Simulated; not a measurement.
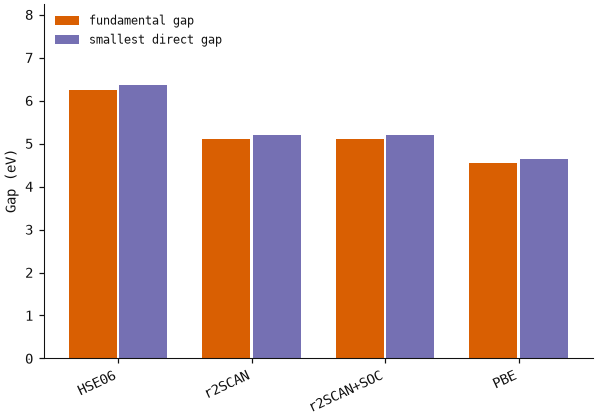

Gaps of HfO₂, space group P4_2/nmc (No. 137), 6 atoms in the cell, epitaxial (xy) strain +1.0%, at several levels of theory on one cell (plane waves and PAW; edges over the mesh and the special points).

Question: How does the gap depend on the level, and does its kind change?

Answer: In rising order: PBE 4.55 eV, r2SCAN 5.10 eV, r2SCAN+SOC 5.10 eV and HSE06 6.25 eV. It is indirect at every level.

Run times: 4 timed runs behind this (inputs of 6 atoms) took 4.3 to 40 s of wall time each, on 2 threads of AMD EPYC 7R13 (Zen 3), plus one NVIDIA H100 GPU for 2 of the runs. The hosts were shared, and the program was a development build.
